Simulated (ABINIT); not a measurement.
# HgS (Cinnabar): one start, several treatments of the self-energy, part 2 of 2

Wanted: the gap of HgS (Cinnabar) under several approximations, with cost.

ABINIT 10.8.3; PBE and many-body steps on it, plane waves. Known limits of the many-body steps: not at the basis limit; no spin-orbit coupling; coarse k mesh.

So far. Step 6 (G0W0, von der Linden-Horsch plasmon pole): Against G0W0 in ABINIT (3×3×2 mesh, 340 bands, screening to 152.4 eV, Godby-Needs plasmon pole), the gap moves by +0.115 eV. Step 7 (G0W0, Engel-Farid plasmon pole): Against G0W0 in ABINIT (3×3×2 mesh, 340 bands, screening to 152.4 eV, Godby-Needs plasmon pole), the gap moves by +0.009 eV.

**8. One-shot SEX**

This step: one-shot SEX on PBE, plane waves, norm-conserving pseudopotentials.

run.abi reads:

```
acell 3*1.0 Angstrom
rprim 
  4.145000000008 -0.000000000002 0.000000000000
  -2.072500000002 3.589675298694 0.000000000000
  0.000000000000 0.000000000000 9.496000000000
ntypat 2
znucl 80 16
natom 6
typat 1 1 1 2 2 2
xred 
  0.719800000000 0.000000000000 0.666666666667
  0.000000000000 0.719800000000 0.333333333333
  0.280200000000 0.280200000000 0.000000000000
  0.488900000000 0.000000000000 0.166666666667
  0.000000000000 0.488900000000 0.833333333333
  0.511100000000 0.511100000000 0.500000000000
pp_dirpath "pseudos"
pseudos "Hg.upf, S.upf"
ecut 29
ngkpt 3 3 2
nshiftk 1
shiftk 0 0 0
kptopt 1
chksymbreak 0
istwfk *1
occopt 1
irdwfk 1
optdriver 4
nband 340
gwcalctyp 6
ecutsigx 29
symsigma 1
nkptgw 1
kptgw 
  0.0000000000 0.0000000000 0.0000000000
bdgw 
  38 42
ecuteps 5.6
irdscr 1
indata_prefix "in"
outdata_prefix "out"
tmpdata_prefix "tmp"
```

On the command line:

```bash
$ OMP_NUM_THREADS=1 mpirun -n 16 abinit run.abi > log
```

The program printed:

```text
.Version 10.8.3 of ABINIT. v10.8.2 released Aug 2026.

 Symmetries : space group P3_2 2 1 (#154); Bravais hP (primitive hexag.)
[... echo of the input left out ...]
== DATASET  1 ==================================================================
-   mpi_nproc: 16, omp_nthreads: 1 (-1 if OMP is not activated)

--- !DatasetInfo
iteration_state: {dtset: 1, }
dimensions: {natom: 6, nkpt: 6, mband: 340, nsppol: 1, nspinor: 1, nspden: 1, mpw: 7195, }
cutoff_energies: {ecut:  29.0, pawecutdg:  -1.0, }
[...]
40   6.969 -14.971 -11.802   6.264   1.000   0.000  -5.538   9.433  16.402
       41   8.914 -11.785  -7.668   3.925   1.000   0.000  -3.743   8.042  16.956
       42   8.914 -11.785  -7.668   3.925   1.000   0.000  -3.743   8.042  16.956

== END DATASET(S) ==============================================================
================================================================================

 -outvars: echo values of variables after computation  --------
           etotal      0.0000000000E+00
            nband         340
             nkpt           6
          spgroup         154
 [... the other variables as echoed above ...]

 Calculation completed.
```

The job ended after 4.2 s (16 MPI ranks of Arm Neoverse V1, shared host; peak memory 1.8 GiB; 64 s of CPU time).

This step gave:

```
quasiparticle gap on the points computed              : 2.299 eV
starting gap on the mesh                              : 1.441 eV
k of the valence top                                  : 0, 0, 0
k of the conduction bottom                            : 0, 0, 0
least direct quasiparticle gap on the computed points : 2.299 eV
```

Against G0W0 in ABINIT (3×3×2 mesh, 340 bands, screening to 152.4 eV, Godby-Needs plasmon pole), the gap moves by −0.007 eV.

**9. One-shot COHSEX**

This step: one-shot COHSEX on PBE, plane waves, norm-conserving pseudopotentials.

run.abi: that of step 8 with these lines changed.

```diff
@@ -29,3 +29,3 @@
 nband 340
-gwcalctyp 6
+gwcalctyp 7
 ecutsigx 29
```

The program printed:

```text
.Version 10.8.3 of ABINIT. v10.8.2 released Aug 2026.

 Symmetries : space group P3_2 2 1 (#154); Bravais hP (primitive hexag.)
[... echo of the input left out ...]
== DATASET  1 ==================================================================
-   mpi_nproc: 16, omp_nthreads: 1 (-1 if OMP is not activated)

--- !DatasetInfo
iteration_state: {dtset: 1, }
dimensions: {natom: 6, nkpt: 6, mband: 340, nsppol: 1, nspinor: 1, nspden: 1, mpw: 7195, }
cutoff_energies: {ecut:  29.0, pawecutdg:  -1.0, }
[...]
40   6.969 -14.971 -11.802  -4.645   1.000   0.000 -16.447  -1.476   5.493
       41   8.914 -11.785  -7.668  -5.390   1.000   0.000 -13.058  -1.273   7.641
       42   8.914 -11.785  -7.668  -5.390   1.000   0.000 -13.058  -1.273   7.641

== END DATASET(S) ==============================================================
================================================================================

 -outvars: echo values of variables after computation  --------
           etotal      0.0000000000E+00
            nband         340
             nkpt           6
          spgroup         154
 [... the other variables as echoed above ...]

 Calculation completed.
```

Elapsed: 4.1 s, on 16 MPI ranks; peak memory 1.8 GiB; 64 s of CPU time.

This step gave:

```yaml
quasiparticle_gap_on_the_points_computed: 2.710 eV
starting_gap_on_the_mesh: 1.441 eV
k_of_the_valence_top: 0, 0, 0
k_of_the_conduction_bottom: 0, 0, 0
least_direct_quasiparticle_gap_on_the_computed_points: 2.710 eV
```

Against G0W0 in ABINIT (3×3×2 mesh, 340 bands, screening to 152.4 eV, Godby-Needs plasmon pole), the gap moves by +0.404 eV.

**10. One-shot Hartree-Fock**

This step: one-shot Hartree-Fock on PBE, plane waves, norm-conserving pseudopotentials.

run.abi: that of step 9 with these lines changed.

```diff
@@ -28,4 +28,4 @@
 optdriver 4
-nband 340
-gwcalctyp 7
+nband 43
+gwcalctyp 5
 ecutsigx 29
@@ -37,4 +37,4 @@
   38 42
-ecuteps 5.6
-irdscr 1
+ixc_sigma 40
+fftgw 31
 indata_prefix "in"
```

The program printed:

```text
.Version 10.8.3 of ABINIT. v10.8.2 released Aug 2026.

 Symmetries : space group P3_2 2 1 (#154); Bravais hP (primitive hexag.)
[... echo of the input left out ...]
== DATASET  1 ==================================================================
-   mpi_nproc: 16, omp_nthreads: 1 (-1 if OMP is not activated)

--- !DatasetInfo
iteration_state: {dtset: 1, }
dimensions: {natom: 6, nkpt: 6, mband: 43, nsppol: 1, nspinor: 1, nspden: 1, mpw: 7195, }
cutoff_energies: {ecut:  29.0, pawecutdg:  -1.0, }
[...]
40   6.969 -14.971 -11.802   0.000   1.000   0.000 -11.802   3.169  10.138
       41   8.914 -11.785  -7.668   0.000   1.000   0.000  -7.668   4.117  13.031
       42   8.914 -11.785  -7.668   0.000   1.000   0.000  -7.668   4.117  13.031

== END DATASET(S) ==============================================================
================================================================================

 -outvars: echo values of variables after computation  --------
           etotal      0.0000000000E+00
            nband          43
             nkpt           6
          spgroup         154
 [... the other variables as echoed above ...]

 Calculation completed.
```

Run time: 3.4 s. Hardware: 16 MPI ranks; peak memory 1.7 GiB.

Numbers from this step:

- quasiparticle gap on the points computed: 7.212 eV
- starting gap on the mesh: 1.441 eV
- k of the valence top: 0, 0, 0
- k of the conduction bottom: 0, 0, 0
- least direct quasiparticle gap on the computed points: 7.212 eV

Against G0W0 in ABINIT (3×3×2 mesh, 340 bands, screening to 152.4 eV, Godby-Needs plasmon pole), the gap moves by +4.906 eV.

**11. Screening, 3×3×2 mesh, 340 bands, screening to 152.4 eV**

This step: RPA screening on PBE, plane waves, norm-conserving pseudopotentials.

run.abi: that of step 10 with these lines changed.

```diff
@@ -27,14 +27,11 @@
 irdwfk 1
-optdriver 4
-nband 43
-gwcalctyp 5
-ecutsigx 29
-symsigma 1
-nkptgw 1
-kptgw 
-  0.0000000000 0.0000000000 0.0000000000
-bdgw 
-  38 42
-ixc_sigma 40
-fftgw 31
+optdriver 3
+nband 340
+ecuteps 5.6
+inclvkb 2
+awtr 1
+symchi 1
+gwcalctyp 1
+nfreqre 0
+nfreqim 16
 indata_prefix "in"
```

The program printed:

```text
.Version 10.8.3 of ABINIT. v10.8.2 released Aug 2026.

 Symmetries : space group P3_2 2 1 (#154); Bravais hP (primitive hexag.)
[... echo of the input left out ...]
== DATASET  1 ==================================================================
-   mpi_nproc: 16, omp_nthreads: 1 (-1 if OMP is not activated)

--- !DatasetInfo
iteration_state: {dtset: 1, }
dimensions: {natom: 6, nkpt: 6, mband: 340, nsppol: 1, nspinor: 1, nspden: 1, mpw: 7195, }
cutoff_energies: {ecut:  29.0, pawecutdg:  -1.0, }
electrons: {nelect:   7.80000000E+01, charge:   0.00000000E+00, occopt:   1.00000000E+00, tsmear:   1.00000000E-02, }

 SCREENING: Calculation of the susceptibility and dielectric matrices

 Based on a program developped by R.W. Godby, V. Olevano, G. Onida, and L. Reining.
 Incorporated in ABINIT by V. Olevano, G.-M. Rignanese, and M. Torrent.
.Using double precision arithmetic ; gwpc =  8

[... cell and pseudopotentials left out ...]
--------------------------------------------------------------------------------

 ==== K-mesh for the wavefunctions ====
 Number of points in the irreducible wedge :     6
[... list of points left out ...]
 Together with  6 symmetry operations and time-reversal symmetry
 yields    18 points in the full Brillouin Zone.

 ==== Q-mesh for the screening function ====
 Number of points in the irreducible wedge :     6
[... list of points left out ...]
 Together with  6 symmetry operations and time-reversal symmetry
 yields    18 points in the full Brillouin Zone.

 setmesh: FFT mesh size selected  =    25x   25x   72
          total number of points  =        45000

 vcoul_init : cutoff-mode = AUXILIARY_FUNCTION
 q-points for optical limit:   1
     1)      0.000010    0.000020    0.000030

- screening: taking advantage of time-reversal symmetry
- Maximum band index for partially occupied states nbvw = 39
- Remaining bands to be divided among processors   nbcw = 301
- Number of bands treated by each node ~18

 Number of electrons calculated from density =   78.0000; Expected =   78.0000
 average of density, n =  0.081805
 r_s =    1.4290
 omega_plasma =   27.5895 [eV]

 calculating chi0 at frequencies [eV] :
  1    0.000000E+00    0.000000E+00
  2    0.000000E+00    5.107465E+03
  3    0.000000E+00    9.547064E+02
[...]
16    0.000000E+00    7.755887E-01
 17    0.000000E+00    1.449759E-01

--------------------------------------------------------------------------------
  q-point number  1        q = ( 0.000000, 0.000000, 0.000000) [r.l.u.]
--------------------------------------------------------------------------------
[... chi0 elements left out ...]
  [... further frequencies ...]

 No. of calculated frequencies >  15, stop printing
 For q-point:  0.000010 0.000020 0.000030
  dielectric constant =   8.5232
  dielectric constant without local fields =   9.9100

  Average fulfillment of the sum rule on Im[epsilon] for q-point    1 :     82.84  [%]
[... wings left out ...]
  q-point number  2        q = ( 0.333333, 0.000000, 0.000000) [r.l.u.]
--------------------------------------------------------------------------------
[... chi0 elements left out ...]
  [... further frequencies ...]

 No. of calculated frequencies >  15, stop printing
  Average fulfillment of the sum rule on Im[epsilon] for q-point    2 :     83.88  [%]

 [... 4 further q-points ...]
```

Wall time 14 min (16 MPI ranks); peak memory 8.2 GiB.

This step gave:

```yaml
eps_infinity_with_local_fields_on_this_mesh_along_the_program_s_q_direction: 8.523
the_same_without_local_fields: 9.91
plasma_frequency: 27.59 eV
plane_waves_in_the_screening_matrix: 589
```

**12. G0W0, analytic continuation**

This step: G0W0 on PBE, plane waves, norm-conserving pseudopotentials.

run.abi: that of step 11 with these lines changed.

```diff
@@ -27,11 +27,17 @@
 irdwfk 1
-optdriver 3
+optdriver 4
 nband 340
+gwcalctyp 1
+ecutsigx 29
+symsigma 1
+nkptgw 1
+kptgw 
+  0.0000000000 0.0000000000 0.0000000000
+bdgw 
+  38 42
 ecuteps 5.6
-inclvkb 2
-awtr 1
-symchi 1
-gwcalctyp 1
-nfreqre 0
-nfreqim 16
+irdscr 1
+nomegasi 12
+omegasimax 25 eV
+gwmem 01
 indata_prefix "in"
```

The program printed:

```text
.Version 10.8.3 of ABINIT. v10.8.2 released Aug 2026.

 Symmetries : space group P3_2 2 1 (#154); Bravais hP (primitive hexag.)
[... echo of the input left out ...]
== DATASET  1 ==================================================================
-   mpi_nproc: 16, omp_nthreads: 1 (-1 if OMP is not activated)

--- !DatasetInfo
iteration_state: {dtset: 1, }
dimensions: {natom: 6, nkpt: 6, mband: 340, nsppol: 1, nspinor: 1, nspden: 1, mpw: 7195, }
cutoff_energies: {ecut:  29.0, pawecutdg:  -1.0, }
[...]
39  -0.720 -14.925 -17.528   2.103   0.703  -0.420 -15.272  -0.347  -1.067
[...]
42   2.665 -11.785  -7.668  -3.703   0.786  -0.272 -11.461   0.324   2.989
       42   0.000   0.000   0.000  -0.032  -0.021  -0.034  -0.034  -0.034  -0.034

== END DATASET(S) ==============================================================
================================================================================

 -outvars: echo values of variables after computation  --------
           etotal      0.0000000000E+00
            nband         340
             nkpt           6
          spgroup         154
 [... the other variables as echoed above ...]

 Calculation completed.
```

The job ended after 15 s (16 MPI ranks; peak memory 6.6 GiB; 4 min of CPU time).

Numbers from this step:

```
G0W0 gap on the points computed              : 2.098 eV
starting gap on the mesh                     : 1.441 eV
k of the valence top                         : 0, 0, 0
k of the conduction bottom                   : 0, 0, 0
least direct G0W0 gap on the computed points : 2.098 eV
```

Against G0W0 in ABINIT (3×3×2 mesh, 340 bands, screening to 152.4 eV, Godby-Needs plasmon pole), the gap moves by −0.208 eV.

**13. The runs together**

Times are wall times on 16 MPI ranks of Arm Neoverse V1, shared host, good to a factor of about two. A run's time includes the screening step that it read.

```tsv
run	mesh	bands	screening cutoff (eV)	DFT gap (eV)	gap on the mesh (eV)	direct (eV)	ε∞ used	time
G0W0, Godby-Needs plasmon pole	3×3×2	340	152.4	1.441	2.306	2.306	8.52	3 min
G0W0, Hybertsen-Louie plasmon pole	3×3×2	340	152.4	1.441	2.405	2.405	8.52	3 min
G0W0, von der Linden-Horsch plasmon pole	3×3×2	340	152.4	1.441	2.421	2.421	8.52	3.1 min
G0W0, Engel-Farid plasmon pole	3×3×2	340	152.4	1.441	2.315	2.315	8.52	3.2 min
one-shot SEX	3×3×2	340	152.4	1.441	2.299	2.299	8.52	2.9 min
one-shot COHSEX	3×3×2	340	152.4	1.441	2.710	2.710	8.52	2.9 min
one-shot Hartree-Fock	3×3×2	-	-	1.441	7.212	7.212	-	3.4 s
G0W0, analytic continuation	3×3×2	340	152.4	1.441	2.098	2.098	8.52	15 min
```

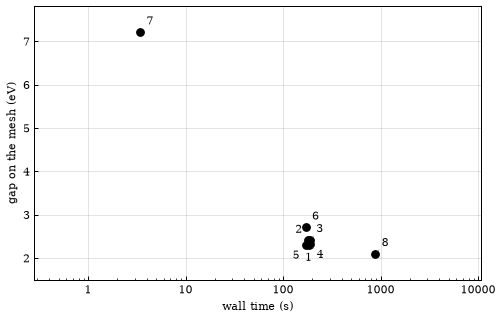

Result against wall time. Points are numbered: 1 G0W0, Godby-Needs plasmon ; 2 G0W0, Hybertsen-Louie plas; 3 G0W0, von der Linden-Horsc; 4 G0W0, Engel-Farid plasmon ; 5 one-shot SEX; 6 one-shot COHSEX; 7 one-shot Hartree-Fock; 8 G0W0, analytic continuatio.

**14. Results**

```json
{"G0W0, Godby-Needs plasmon pole": "2.306 eV", "G0W0, Hybertsen-Louie plasmon pole": "2.405 eV", "G0W0, von der Linden-Horsch plasmon pole": "2.421 eV", "G0W0, Engel-Farid plasmon pole": "2.315 eV", "one-shot SEX": "2.299 eV", "one-shot COHSEX": "2.710 eV", "one-shot Hartree-Fock": "7.212 eV", "G0W0, analytic continuation": "2.098 eV", "known limits": "not at the basis limit; no spin-orbit coupling; coarse k mesh"}
```

G0W0, Hybertsen-Louie plasmon pole: +0.099 eV against G0W0, Godby-Needs plasmon pole. G0W0, von der Linden-Horsch plasmon pole: +0.115 eV against G0W0, Godby-Needs plasmon pole. G0W0, Engel-Farid plasmon pole: +0.009 eV against G0W0, Godby-Needs plasmon pole. One-shot SEX: −0.007 eV against G0W0, Godby-Needs plasmon pole. One-shot COHSEX: +0.404 eV against G0W0, Godby-Needs plasmon pole. One-shot Hartree-Fock: +4.906 eV against G0W0, Godby-Needs plasmon pole. G0W0, analytic continuation: −0.208 eV against G0W0, Godby-Needs plasmon pole. Bare exchange alone opens the gap to 7.21 eV; against G0W0, correlation takes back 4.91 eV. Static COHSEX lies above G0W0: it lacks the factor Z and overstates the Coulomb hole of the filled states. Bands and cutoff are finite, so the gap is not at the basis limit. The miss can reach some tenths of an eV and take either sign; the mesh is an error of its own. In the G0W0 runs levels were corrected at 1 k point alone, so a gap called «on the mesh» is the least over those, and an edge elsewhere would be missed. The 3×3×2 mesh is coarse for this cell, which bears on the long-range parts of exchange and screening. The many-body steps are scalar-relativistic: spin-orbit coupling is not in them.

[Paths, hosts, dates, memory and timing lines, banners, echoed tables and standing remarks are left out of the program output.]

[Logs are printed without paths, hosts, clocks, repeated set-up lines and the standing remarks that a program may print on its own settings, such as how far it seeks lower states.]

[Runs of the session that timed out or met a known fault of the program may be left out.]

[Hosts, paths, dates, database ids (printed as entryN), source tags and the programs' standing remarks are cut or masked in the printed files.]

[G0W0 gaps are taken among the corrected bands and points alone; a level outside them can change the order at an edge.]

[Where the unnamed code stands beside ABINIT at settings called matched, ABINIT's density can come from a denser mesh and the files from another edition; pairs whose starting gaps differed by over 0.03 eV were left out, so agreement reads better than it is.]
